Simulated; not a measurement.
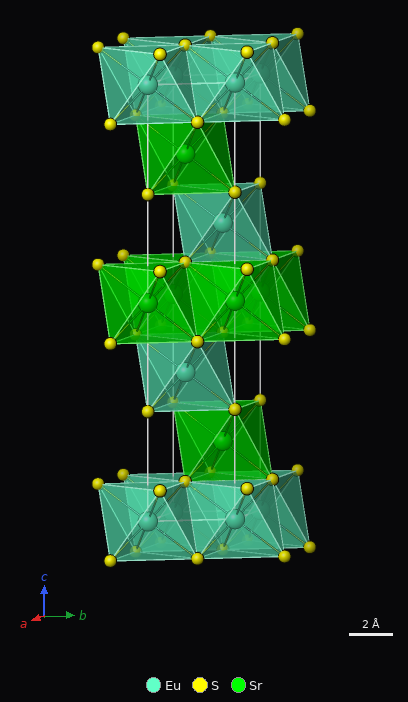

*The structure as given in the input (polyhedral view of the cell 3 times as large as that of the calculation, set on its symmetry axes, seen slightly off an axis; polyhedra are completed across the faces of the cell). An atom can appear more than once, as a periodic image.*

## Single-point calculation, with input and output: SrEuS₂

- system: SrEuS₂ (4 atoms in the cell)
- method: DFT, PBEsol, plane waves, PAW, Ueff = 6 eV on Eu f, spin-polarised

The structure derives from a Materials Project entry.

### The program's output
```
basis.fft_grid_basis auto: the FFT boxes are laid along the combinations [[1, 0, -1], [0, 1, -1], [0, 0, 1]] of the cell's own vectors, 4.189, 4.189 and 7.253 Å long. The dense box has 30×30×50 points. Along the cell's own vectors, as sized, it would have 50×50×50, 2.78 times as many. Of the 12 symmetry operations that the crystal satisfies within crystal.symmetry.tolerance (time reversal apart; of a slab, those that keep its plane) the dense box along the cell's own vectors carries 12, and the one as laid loses 8 of those. basis.fft_grid_basis: typed keeps the cell's own vectors: state it where this run's energies or levels are differenced outside the engine with another run's, or held beside a run that keeps those vectors.
Eu: projections on atomic orbitals take those of the free atom [Kr 4d10] 4f7 5s2 5p6 5d0 6s2, of charge +0.00 (hamiltonian.pseudopotentials.projection_atoms); the dataset's partial waves leave at most 1.0e-3 of an orbital's norm unspanned inside its sphere
S: projections on atomic orbitals take those of the free atom [Ne] 3s2 3p4, of charge +0.00 (hamiltonian.pseudopotentials.projection_atoms); the dataset's partial waves leave at most 1.6e-7 of an orbital's norm unspanned inside its sphere
Sr: projections on atomic orbitals take those of the free atom [Ar 3d10] 4s2 4p6 5s2, of charge +0.00 (hamiltonian.pseudopotentials.projection_atoms); the dataset's partial waves leave at most 2.8e-6 of an orbital's norm unspanned inside its sphere
Engine: dft, aarch64-unknown-linux-gnu
Pseudopotentials: kind: paw
Pseudopotential: Eu, paw, valence charge 17, recommended cutoff 420 eV (normal), Eu.paw
Pseudopotential: S, paw, valence charge 6, recommended cutoff 420 eV (normal), S.paw
Pseudopotential: Sr, paw, valence charge 10, recommended cutoff 420 eV (normal), Sr.paw
Functional definition: PBEsol
  exchange = pbesol_x
  correlation = pbesol_c
davidson cushion auto → off  (block headroom 4 ≥ Hubbard manifold empty extent 4; pin scf.eigensolver.cushion to override)
Crystal: 4 atoms, lattice volume = 103.909 Å³
Basis set: ecut = 420 eV, 1973 PW (Γ), FFT grids on a1−a3, a2−a3, a3, exchange–correlation on 60×60×100 points (8 copies of the dense FFT grid, shifted against one another)
Bands: 28, of which v1, the nominal top of the filled ones, is band 20 counted from 1 (19 counted from 0)
Symmetry: 12 space group operations
Space group: R-3m (ITA 166), of the structure as read, at distance tolerance 4.7e-5 Å
Magnetic group: BNS 166.97 (UNI 1327), of the structure as read, at distance tolerance 4.7e-5 Å
k-points: 85 of 729
Non-local potential: Eu, projectors of the file, l = 0: 3, l = 1: 2, l = 2: 2, l = 3: 3
Non-local potential: S, projectors of the file, l = 0: 2, l = 1: 2, l = 2: 2
Non-local potential: Sr, projectors of the file, l = 0: 3, l = 1: 2, l = 2: 2
PAW form: soft (Blöchl's): semilocal exchange-correlation on the pseudo side does not see the compensation charge
PAW frozen core: Eu, regenerated for the run's functional, and the local potential with it (the file was generated under x = pbe(κ = 0.804, μ = 0.2195149727645171), c = pbe(β = 0.06672455060314922))
PAW frozen core: S, regenerated for the run's functional, and the local potential with it (the file was generated under x = pbe(κ = 0.804, μ = 0.2195149727645171), c = pbe(β = 0.06672455060314922))
PAW frozen core: Sr, regenerated for the run's functional, and the local potential with it (the file was generated under x = pbe(κ = 0.804, μ = 0.2195149727645171), c = pbe(β = 0.06672455060314922))
PAW one-centre angular grid: Eu, 590 points (default); XC on 64 Gauss nodes
PAW one-centre angular grid: S, 110 points (default); XC on 64 Gauss nodes
PAW one-centre angular grid: Sr, 110 points (default); XC on 64 Gauss nodes
Initial density: superposition of atomic densities (chi_scale 0.1, normalization cell, long waves kept (reshape's long-wave potential 0.12 eV rms))
Starting moments: Σ|m| = 7.54 μB on 1 of 4 sites
Initial wavefunctions: pseudopotential atomic-orbital guess
Functional: x = pbesol(κ = 0.804, μ = 0.12345679012345678), c = pbesol(β = 0.046)
iter 1 solved again at ethr=1.30e-2 eV; its pass at ethr=1.00e-1 eV (dr2=5.05e0 eV) is discarded
SCF iter   1: F=—  HF=-13933.835056 eV  |F-HF|=—  |Δ(HF+E_count)|=         —  Δρ=1.91e-1 (↑1.91e-1 ↓1.44e-1)  dr2=5.14e0  dr2_m=2.65e1  M=7.000 μB ∫|m|=7.367 μB  β_m=1.00  ethr=1.30e-2  ⟨swp⟩=4.8  Hψ=25171  notcnv=0
preconditioner: auto → Resta (q_TF=auto, 2.317 Å⁻¹)  ε∞=3.5  [insulator: Δε(μ)=1.355 eV  Ē_g=13.537 eV  σ=0.020 eV  W_gap=1.00  n_scr=28 (ndim 8)  ℏωp=21.6 eV  f_vac=0.000  D(μ)=0.00/eV (n_scr^D=0)  ε∞_Penn≈3.5]
spin=Collinear: Resta preconditioning applied to the charge; magnetization (m = ρ↑ − ρ↓) channel mixes plain (no charge-response kernel on spin).
SCF iter   2: F=—  HF=-13927.475876 eV  |F-HF|=—  |Δ(HF+E_count)|=    6.36e0  Δρ=3.36e-2 (↑3.36e-2 ↓1.66e-2)  dr2=1.74e0  dr2_m=4.57e-1  M=7.000 μB ∫|m|=7.218 μB  β_m=1.00  ethr=1.30e-2  ⟨swp⟩=5.2  Hψ=12745  notcnv=0  defer=151
iter 3 solved again at ethr=4.18e-4 eV; its pass at ethr=4.45e-3 eV (dr2=1.63e-1 eV) is discarded
SCF iter   3: F=—  HF=-13929.496357 eV  |F-HF|=—  |Δ(HF+E_count)|=    2.02e0  Δρ=6.41e-3 (↑6.41e-3 ↓5.10e-3)  dr2=1.67e-1  dr2_m=5.18e-3  M=7.000 μB ∫|m|=7.180 μB  β_m=1.00  ethr=4.18e-4  ⟨swp⟩=3.8  Hψ=24167  notcnv=0  defer=58
SCF iter   4: F=—  HF=-13932.302364 eV  |F-HF|=—  |Δ(HF+E_count)|=    2.81e0  Δρ=4.23e-3 (↑3.63e-3 ↓4.23e-3)  dr2=7.21e-2  dr2_m=1.76e-3  M=7.000 μB ∫|m|=7.182 μB  β_m=1.00  ethr=4.18e-4  ⟨swp⟩=5.4  Hψ=14649  notcnv=0  defer=124
SCF iter   5: F=—  HF=-13933.820709 eV  |F-HF|=—  |Δ(HF+E_count)|=    1.52e0  Δρ=5.81e-3 (↑5.81e-3 ↓2.02e-3)  dr2=2.25e-2  dr2_m=1.20e-2  M=7.000 μB ∫|m|=7.170 μB  β_m=0.30  ethr=1.85e-4  ⟨swp⟩=5.2  Hψ=14726  notcnv=0  defer=90
SCF iter   6: F=—  HF=-13934.390218 eV  |F-HF|=—  |Δ(HF+E_count)|=   5.70e-1  Δρ=2.37e-3 (↑1.89e-3 ↓2.37e-3)  dr2=1.68e-3  dr2_m=3.87e-3  M=7.000 μB ∫|m|=7.170 μB  β_m=1.00  ethr=5.77e-5  ⟨swp⟩=4.6  Hψ=14297  notcnv=0  defer=71
SCF iter   7: F=—  HF=-13934.707204 eV  |F-HF|=—  |Δ(HF+E_count)|=   3.17e-1  Δρ=1.19e-3 (↑1.19e-3 ↓7.87e-4)  dr2=3.48e-4  dr2_m=8.83e-4  M=7.000 μB ∫|m|=7.169 μB  β_m=0.30  ethr=4.31e-6  ⟨swp⟩=5.0  Hψ=15106  notcnv=0  defer=78
SCF iter   8: F=—  HF=-13934.831041 eV  |F-HF|=—  |Δ(HF+E_count)|=   1.24e-1  Δρ=9.57e-4 (↑6.94e-4 ↓9.57e-4)  dr2=7.48e-5  dr2_m=6.36e-4  M=7.000 μB ∫|m|=7.168 μB  β_m=0.30  ethr=8.92e-7  ⟨swp⟩=4.2  Hψ=14181  notcnv=0  defer=30
Mixer restart at iter 8: flushing history
spin-set hold released at iteration 8 (site moments contracting): the magnetisation degrees of freedom join the quasi-Newton model from the next iteration; the mixer history was flushed
SCF iter   9: F=—  HF=-13934.889047 eV  |F-HF|=—  |Δ(HF+E_count)|=   5.80e-2  Δρ=9.34e-4 (↑7.24e-4 ↓9.34e-4)  dr2=4.33e-5  dr2_m=6.47e-4  M=7.000 μB ∫|m|=7.167 μB  β_m=0.64  ethr=1.92e-7  ⟨swp⟩=4.2  Hψ=12774  notcnv=0  defer=20
SCF iter  10: F=—  HF=-13934.946975 eV  |F-HF|=—  |Δ(HF+E_count)|=   5.79e-2  Δρ=5.23e-4 (↑5.23e-4 ↓3.26e-4)  dr2=3.63e-5  dr2_m=1.71e-4  M=7.000 μB ∫|m|=7.165 μB  β_m=0.82  ethr=1.11e-7  ⟨swp⟩=4.9  Hψ=16008  notcnv=0  defer=22
SCF iter  11: F=—  HF=-13934.947071 eV  |F-HF|=—  |Δ(HF+E_count)|=   9.57e-5  Δρ=1.21e-4 (↑1.21e-4 ↓9.85e-5)  dr2=3.76e-5  dr2_m=1.71e-6  M=7.000 μB ∫|m|=7.166 μB  β_m=0.75  ethr=9.30e-8  ⟨swp⟩=4.2  Hψ=11660  notcnv=0  defer=23
SCF iter  12: F=—  HF=-13934.947060 eV  |F-HF|=—  |Δ(HF+E_count)|=   1.03e-5  Δρ=1.48e-4 (↑1.48e-4 ↓2.50e-5)  dr2=1.40e-5  dr2_m=6.99e-6  M=7.000 μB ∫|m|=7.165 μB  β_m=0.64  ethr=9.30e-8  ⟨swp⟩=3.9  Hψ=10918  notcnv=0  defer=12
SCF iter  13: F=—  HF=-13934.947055 eV  |F-HF|=—  |Δ(HF+E_count)|=   5.22e-6  Δρ=6.36e-5 (↑6.36e-5 ↓9.43e-6)  dr2=2.76e-6  dr2_m=1.24e-6  M=7.000 μB ∫|m|=7.165 μB  β_m=0.82  ethr=3.58e-8  ⟨swp⟩=3.1  Hψ=8858  notcnv=0  defer=8
SCF iter  14: F=—  HF=-13934.947054 eV  |F-HF|=—  |Δ(HF+E_count)|=   1.10e-6  Δρ=1.25e-5 (↑1.25e-5 ↓3.52e-6)  dr2=7.10e-8  dr2_m=5.90e-8  M=7.000 μB ∫|m|=7.165 μB  β_m=0.70  ethr=7.07e-9  ⟨swp⟩=3.9  Hψ=10105  notcnv=0  defer=6
SCF iter  15: F=-13934.947054 eV  HF=-13934.947054 eV  |F-HF|=1.33e-10  |Δ(HF+E_count)|=   1.84e-8  Δρ=1.66e-6 (↑1.24e-6 ↓1.66e-6)  dr2=7.54e-10  dr2_m=1.86e-9  M=7.000 μB ∫|m|=7.165 μB  ethr=1.82e-10  ⟨swp⟩=5.0  Hψ=12460  notcnv=0  defer=2
the search or the solves at the SCF's close seem to have found levels that the self-consistency loop had missed (the run counts 1). By its estimate they hold under 1e-12 electrons; where the run keeps them, the occupations were computed again with them
SCF 1 converged in 15 iterations: F = -13934.947054 eV  dr2 = 7.54e-10
  Residual-converged pass: ⟨swp⟩=3.0  Hψ=8012  notcnv=0  max |occ|·‖R‖ = 6.6e-6 eV (tolerance 6.7e-6 eV)  dr2=7.83e-10  dr2_m=1.88e-9  dr2_onsite=2.25e-9  max |Δocc| = 0.0e0
  greatest PAW one-centre occupation: 1.000 electrons in one spin orbital (limit 2), on the Eu atom at site 0 (counted from 0), in its partial waves of l = 0
```

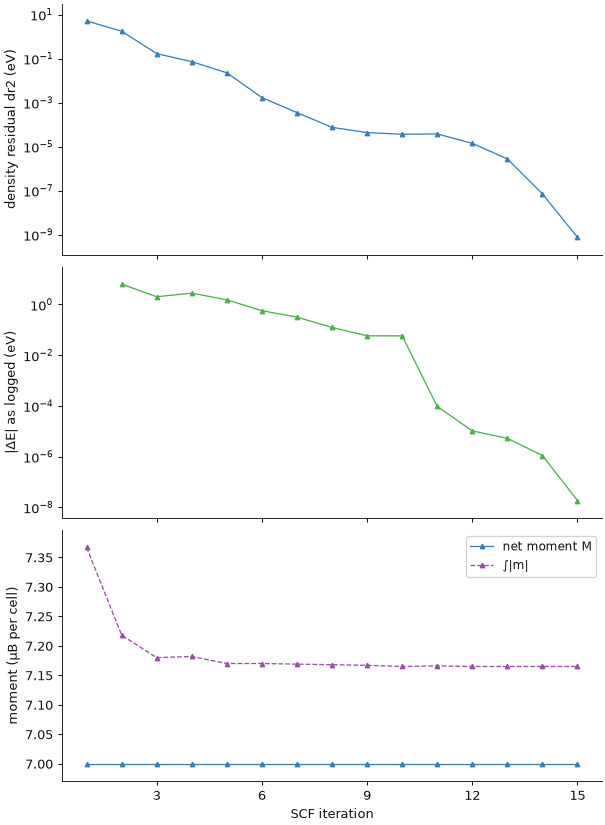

*Convergence of the self-consistent field: density residual dr2, size of the energy change and magnetic moment against the SCF iteration.*

The residual falls almost steadily, with no more than small rises. The net moment stays at 7.0 μB per cell.

```
SCF converged after 15 iterations
Magnetization: 7.0000 μB (23.0000 up, 16.0000 down)
Absolute magnetization: 7.1652 μB (∫|ρ↑−ρ↓|, with the PAW one-centre terms)
Spin contamination: 0.0095 ħ² per cell (⟨S²⟩ above its minimum at these occupations)
Per-site moments (μB) at R_I (Å): [(6.846905016773328, 1.2155389456858905), (-0.03336165415540654, 1.2155389456858905), (-0.03336165415540658, 1.2155389456858905), (0.0015740525565592612, 1.2278677550421684)]
Free energy (F): -13934.947054 eV
Harris-Foulkes:  -13934.947054 eV  (|F-HF|=1.33e-10)
Internal energy: -13934.947054 eV  (E = F + TS)
E sigma→0 (E₀):  -13934.947054 eV
Fermi energy:    8.483795 eV
--- Per-component energies (eV) ---
  E_band       = -108.871219
  E_kinetic    = 812.972106
  E_local      = -3051.863703  (includes V_loc(G=0)·N_el)
  E_nonlocal   = 742.470835
  E_hartree    = 1115.123564
  E_xc         = -541.792670
  E_vxc        = -541.247071  (∫ρ·V_xc dr)
  E_hubbard    = 0.137455  (on-site DFT+U / exact-exchange correction)
  E_vhub       = -20.675115  (the Hubbard potential's part of the band-sum identity)
  E_paw        = -10103.916620  (= ΣΔE_a)
  E_vpaw       = -280.774470  (= ΣTr[D̂ρ^β])
  E_aug_tail   = 0.000001  (compensation charges beyond the density's cutoff)
  E_ewald      = -2908.923100
  E_core_change = 0.845077  (= ΣΔE_core)
  E_smearing   = -0.000000  (= −TS)
  E_closure    = -0.000000  (closes the sum)
  Σ components = -13934.947054   (vs F -13934.947054, Δ=0.00e0)
--- Forces (eV/Å), atoms counted from 1 ---
  atom   1  Eu    -0.00000000     0.00000000    -0.00000000
  atom   2  S      0.00000000     0.00000000    -0.00008658
  atom   3  S     -0.00000000    -0.00000000     0.00008658
  atom   4  Sr     0.00000000     0.00000000    -0.00000000
  max |Σ_I F_I| component: 2.71e-20 eV/Å
--- Stress (GPa, compression-positive) ---
       -0.002256       0.000000       0.000000
        0.000000      -0.002256      -0.000000
        0.000000      -0.000000      -0.002137
  P = ⅓ Tr σ = -0.0022 GPa (-0.022 kbar)
--- Band table (eV; the first three rows and the last of 170) ---
  k-point 0 ↑: bands = ["-31.2750", "-26.1157", "-10.3123", "-10.0923", "-10.0923", "-8.3217", "-8.1216", "-8.1216", "-3.8892", "-2.9590", "4.2394", "5.7762", "5.7762", "6.3872", "6.3920", "6.3920", "7.0732", "7.1487", "7.1487", "7.2382", "7.9141", "7.9253", "7.9253", "10.6366", "11.0013", "11.0013", "11.0206", "11.9758"]
  k-point 1 ↑: bands = ["-31.2739", "-26.1139", "-10.2999", "-10.1266", "-10.0987", "-8.3124", "-8.1636", "-8.1286", "-3.7913", "-3.0105", "4.3923", "5.7879", "5.7974", "6.1170", "6.3555", "6.3674", "7.0854", "7.1493", "7.1513", "7.2353", "7.6220", "7.7856", "7.8148", "10.8516", "11.0613", "11.3265", "11.3559", "12.1430"]
  k-point 2 ↑: bands = ["-31.2711", "-26.1094", "-10.2699", "-10.2101", "-10.1150", "-8.2917", "-8.2606", "-8.1462", "-3.5632", "-3.1194", "4.7454", "5.4818", "5.7979", "5.8491", "6.2478", "6.2941", "7.1088", "7.1477", "7.1535", "7.2303", "7.3474", "7.5415", "7.6213", "10.5839", "11.6843", "11.9999", "12.1109", "12.2067"]
  k-point 84 ↓: bands = ["-28.1744", "-26.1132", "-8.3565", "-8.2018", "-8.1276", "-8.0481", "-7.8126", "-7.7759", "-3.3978", "-3.2686", "5.2692", "5.3763", "6.1581", "6.3707", "6.4652", "6.5275", "10.9927", "11.5016", "12.2841", "12.3943", "12.6788", "12.9076", "13.0324", "13.2467", "13.5099", "14.2425", "14.9897", "15.0992"]
Occupation matrices written to [file]
```

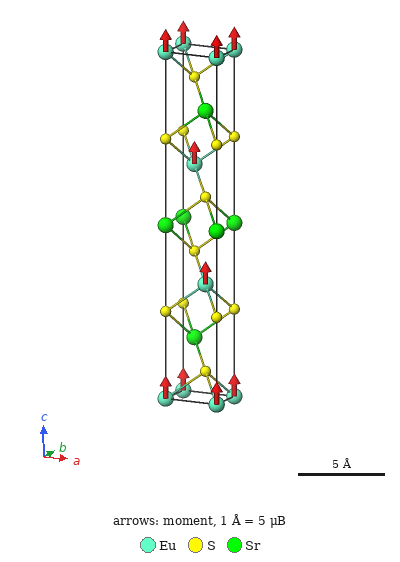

*Magnetic moments of the sites as red arrows (ball-and-stick view of the cell 3 times as large as that of the calculation, set on its symmetry axes, seen slightly off an axis); small moments hardly show. The run is collinear, so the axis drawn is arbitrary.*

Site moments: Eu1 (6.85 μB). They are counted near the atoms and needn't add up to the moment of the cell. Atoms are counted from 1 in the order of the input.

This output came from the following input.

### Input
```yaml
crystal:
  lattice:
    - [2.0944359195, 1.2092231419, 6.83797353]
    - [-2.0944359195, 1.2092231419, 6.83797353]
    - [0.0, -2.4184462839, 6.83797353]
  atoms:
    - { symbol: Eu, position: [0.0, 0.0, 0.0], spin: 7.54 }
    - { symbol: S, position: [0.7487379025, 0.7487379025, 0.7487379025] }
    - { symbol: S, position: [0.2512620975, 0.2512620975, 0.2512620975] }
    - { symbol: Sr, position: [0.5, 0.5, 0.5] }
basis:
  ecutwfc: 420
  precision: f64
kpoints:
  mp_grid: { grid: [9, 9, 9] }
hamiltonian:
  xc: pbesol
  hubbard: { sites: [{ species: Eu, l: f, u_eff: 6.0 }] }
scf:
  occupations: { method: gaussian, width: 0.02 }
  lower_state_search: "off"
  eigensolver: { kind: davidson }
  algorithm: density_mixing
output:
  forces: true
  eigenvalues: true
  stress: true
magnetization:
  spin_polarized: true
```

Run as:
```bash
dft run input.yaml --threads 8 --pin off --max-ram 14336MiB --backend cpu --events-out ev --progress --plain --runs-dir out
```

### Results in brief

```json
{"quantity": "outcome", "value": "converged"}
{"quantity": "space group (tolerance 0.01 Å)", "value": "R-3m (166)"}
{"quantity": "electrons treated", "value": "39"}
{"quantity": "free energy", "value": "−13934.9471 eV"}
{"quantity": "Fermi energy", "value": "8.484 eV"}
{"quantity": "gap on the k-point mesh", "value": "1.12 eV"}
{"quantity": "net moment of the cell", "value": "7.00 μB"}
{"quantity": "integrated absolute moment", "value": "7.17 μB"}
{"quantity": "pressure", "value": "0.00 GPa"}
{"quantity": "largest force (length of the vector)", "value": "under 0.001 eV/Å"}
{"quantity": "hardware", "value": "8 threads of Arm Neoverse V1, 24 GiB of memory available, shared host"}
{"quantity": "wall time", "value": "9.9 s (CPU time 72 s)"}
{"quantity": "peak memory", "value": "0.87 GiB"}
```

### Remarks

Settings chosen away from the usual ones: scf.eigensolver.kind set to davidson; basis.precision set to f64; scf.algorithm set to density_mixing. DFT+U on an f shell has many self-consistent states, and spin–orbit coupling is left out here.
